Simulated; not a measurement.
## CaZn: single-point calculation

System: CaZn (C2/m, 2 atoms in the cell).
Method: DFT PBE, scalar-relativistic, plane waves, PAW, no spin polarisation.

The structure derives from a Materials Project entry. Figures and captions count atoms from 1; the log counts them from 0 in places.

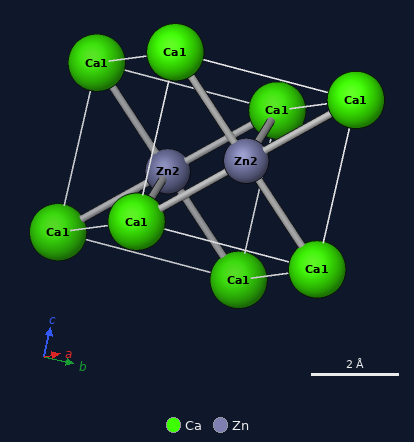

*The input geometry (ball-and-stick view of the reduced cell, seen at an oblique angle; atoms are numbered from 1 in the order of the input).*

Near neighbours in the crystal (not all of them lie inside the picture): Ca has 6 Zn at 3.08 to 3.12 Å; Zn has 6 Ca at 3.08 to 3.12 Å.

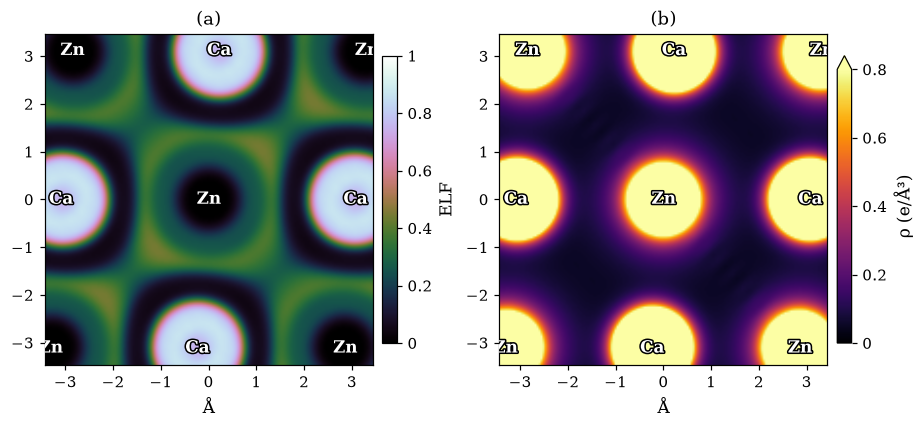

*(a) ELF; (b) valence pseudo-density on the (010) plane of the conventional cell.*

Atoms in the plane: Ca and Zn. Ca–Zn (3.08 Å): ρ at the midpoint is about 0.11 e/Å³; the ELF is about 0.20 at the midpoint (no localised pair between them). Ca–Zn (3.12 Å): ρ is about 0.1 e/Å³ halfway; the ELF is about 0.20 at the midpoint; no localised pair between them. Away from the nuclei the density in this plane falls to 0.05 e/Å³ at its lowest. The strong features right at Ca lie inside the PAW spheres (semicore, d or f shells) and say nothing about bonding. The fields are those of the smooth PAW valence density.

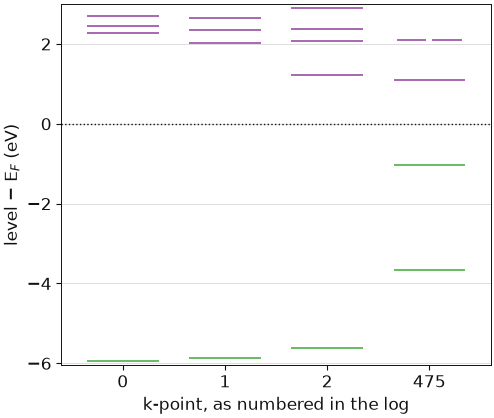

*Kohn–Sham levels near the Fermi level (dotted) at the few k-points that the log prints; levels within 0.02 eV of each other stand side by side.*

The system is metallic on the full mesh.

The input and output of the run follow.

### Input
```yaml
crystal:
  lattice:
    - [-0.1128886997, 3.0801828015, 3.1211492328]
    - [2.9672941018, 0.0, 3.0082605331]
    - [3.0801828015, 3.0801828015, -0.1128886997]
  atoms:
    - { symbol: Ca, position: [0.0, 0.0, 0.0] }
    - { symbol: Zn, position: [0.5, 0.5, 0.5] }
basis:
  ecutwfc: 520.0
kpoints:
  mp_grid: { grid: [12, 12, 12] }
hamiltonian:
  xc: pbe
scf:
  occupations: { method: gaussian, width: 0.15 }
output:
  forces: true
  stress: true
  eigenvalues: true
  write_density: true
  write_potential: true
  elf: true
  volumetric_format: npy
```

Run as:
```bash
dft run input.yaml --threads 1 --pin off --max-ram 2048MiB --backend cpu --events-out ev --progress --plain --runs-dir out
```

### What the program printed
```
Engine: dft, aarch64-unknown-linux-gnu
Pseudopotentials: kind: paw
Pseudopotential: Ca, paw, valence charge 10, recommended cutoff 420 eV (normal), Ca.paw
Pseudopotential: Zn, paw, valence charge 12, recommended cutoff 420 eV (normal), Zn.paw
Functional definition: PBE
  parameter kappa = 0.804
  parameter beta = 0.06672455060314922
  exchange = pbe_x(kappa = kappa, mu = beta*pi^2/3)
  correlation = pbe_c(beta = beta)
Crystal: 2 atoms, lattice volume = 59.145 Å³
Basis set: ecut = 520 eV, 1597 PW (Γ), exchange–correlation on 72×64×72 points (8 copies of the dense FFT grid, shifted against one another)
Bands: 15, of which v1, the nominal top of the filled ones, is band 11 counted from 1 (10 counted from 0)
Symmetry: 4 space group operations
Space group: C2/m (ITA 12), of the structure as read, at distance tolerance 3.9e-5 Å
k-points: 476 of 1728
Non-local potential: Ca, projectors of the file, l = 0: 3, l = 1: 2, l = 2: 2
Non-local potential: Zn, projectors of the file, l = 0: 2, l = 1: 2, l = 2: 3, l = 3: 1
PAW form: soft (Blöchl's): semilocal exchange-correlation on the pseudo side does not see the compensation charge
PAW one-centre angular grid: Ca, 110 points (default); XC on 64 Gauss nodes
PAW one-centre angular grid: Zn, 590 points (default); XC on 64 Gauss nodes
Initial density: superposition of atomic densities (neutral atoms: chi_scale 0, normalization atom), corrected by the library's trained network
Initial wavefunctions: pseudopotential atomic-orbital guess
Functional: x = pbe(κ = 0.804, μ = 0.2195149727645171), c = pbe(β = 0.06672455060314922)
SCF iter   1: F=—  HF=-5136.016073 eV  |F-HF|=—  |Δ(HF+E_count)|=         —  Δρ=1.56e-3  dr2=1.95e-3  ethr=1.77e-3  ⟨swp⟩=6.4  Hψ=42524  notcnv=0
preconditioner: auto → Kerker (q_TF=auto, 2.314 Å⁻¹)  [metal: Δε(μ)=0.003 eV  Ē_g=8.051 eV  σ=0.150 eV  W_gap=0.01  n_scr=14 (ndim 8)  ℏωp=18.1 eV  f_vac=0.000  D(μ)=1.26/eV (n_scr^D=8)]
SCF iter   2: F=—  HF=-5136.016283 eV  |F-HF|=—  |Δ(HF+E_count)|=   2.10e-4  Δρ=1.04e-3  dr2=9.27e-4  ethr=8.86e-6  ⟨swp⟩=2.4  Hψ=14301  notcnv=0  defer=1
SCF iter   3: F=—  HF=-5136.016283 eV  |F-HF|=—  |Δ(HF+E_count)|=   9.78e-8  Δρ=2.24e-4  dr2=5.25e-5  ethr=4.21e-6  ⟨swp⟩=2.0  Hψ=7965  notcnv=0  defer=1
SCF iter   4: F=—  HF=-5136.016283 eV  |F-HF|=—  |Δ(HF+E_count)|=   1.50e-7  Δρ=6.37e-5  dr2=1.93e-6  ethr=2.39e-7  ⟨swp⟩=2.2  Hψ=8999  notcnv=0  defer=1
SCF iter   5: F=—  HF=-5136.016285 eV  |F-HF|=—  |Δ(HF+E_count)|=   2.18e-6  Δρ=5.68e-5  dr2=1.22e-6  ethr=8.76e-9  ⟨swp⟩=2.0  Hψ=10785  notcnv=0  defer=1
SCF iter   6: F=-5136.016285 eV  HF=-5136.016285 eV  |F-HF|=2.21e-8  |Δ(HF+E_count)|=   5.83e-7  Δρ=1.20e-5  dr2=5.90e-8  ethr=4.55e-10  ⟨swp⟩=6.6  Hψ=46726  notcnv=0
SCF 1 converged in 6 iterations: F = -5136.016285 eV  dr2 = 5.90e-8
  greatest PAW one-centre occupation: 0.995 electrons in one spin orbital (limit 2), on the Ca atom at site 0 (counted from 0), in its partial waves of l = 0
SCF converged after 6 iterations
Free energy (F): -5136.016285 eV
Harris-Foulkes:  -5136.016285 eV  (|F-HF|=2.21e-8)
Internal energy: -5136.002085 eV  (E = F + TS)
E sigma→0 (E₀):  -5136.009185 eV
Entropy (-TS):   -0.014200 eV (-7.100 meV/atom)
Fermi energy:    5.906756 eV
--- Per-component energies (eV) ---
  E_band       = -169.921019
  E_kinetic    = 406.509810
  E_local      = -2733.029339  (includes V_loc(G=0)·N_el)
  E_nonlocal   = 673.427220
  E_hartree    = 1079.682990
  E_xc         = -273.351997
  E_vxc        = -221.425729  (∫ρ·V_xc dr)
  E_paw        = -2682.100435  (= ΣΔE_a)
  E_vpaw       = -454.761160  (= ΣTr[D̂ρ^β])
  E_aug_tail   = 0.000018  (compensation charges beyond the density's cutoff)
  E_ewald      = -1607.140351
  E_smearing   = -0.014200  (= −TS)
  E_closure    = 0.000000  (closes the sum)
  Σ components = -5136.016285   (vs F -5136.016285, Δ=0.00e0)
--- Forces (eV/Å), atoms counted from 1 ---
  atom   1  Ca     0.00000000     0.00000000     0.00000000
  atom   2  Zn    -0.00000000     0.00000000    -0.00000000
  max |Σ_I F_I| component: 2.52e-29 eV/Å
--- Stress (GPa, compression-positive) ---
        0.007804      -0.000000       0.035106
       -0.000000      -0.042427       0.000000
        0.035106       0.000000      -0.938228
  P = ⅓ Tr σ = -0.3243 GPa (-3.243 kbar)
--- Band table (eV; the first three rows and the last of 476) ---
  k-point 0: bands = ["-35.6696", "-16.6562", "-16.6531", "-16.6448", "-1.2912", "-1.2782", "-1.2600", "-1.2422", "-1.2347", "-0.0360", "8.1843", "8.3683", "8.5955", "9.0955", "9.1427"]
  k-point 1: bands = ["-35.6694", "-16.6586", "-16.6541", "-16.6453", "-1.2887", "-1.2757", "-1.2582", "-1.2410", "-1.2326", "0.0451", "7.9237", "8.2649", "8.5662", "8.9104", "8.9613"]
  k-point 2: bands = ["-35.6689", "-16.6667", "-16.6554", "-16.6467", "-1.2822", "-1.2692", "-1.2540", "-1.2370", "-1.2264", "0.2856", "7.1247", "7.9786", "8.2781", "8.8143", "8.9537"]
  k-point 475: bands = ["-35.6655", "-16.6948", "-16.6695", "-16.6695", "-1.2935", "-1.2900", "-1.2683", "-1.1824", "-1.1798", "2.2513", "4.8682", "7.0163", "7.9993", "8.0087", "9.6030"]
```

### Results in brief

| quantity | value |
| --- | --- |
| outcome | converged |
| space group (tolerance 0.01 Å) | C2/m (12) |
| electrons treated | 22 |
| free energy | −5136.0163 eV |
| Fermi energy | 5.907 eV |
| gap on the k-point mesh | none (metallic) |
| pressure | −0.32 GPa |
| largest force (length of the vector) | under 0.001 eV/Å |
| hardware | 1 thread of Arm Neoverse V2, 24 GiB of memory available, shared host |
| wall time | 32 s |
| peak memory | 0.7 GiB |
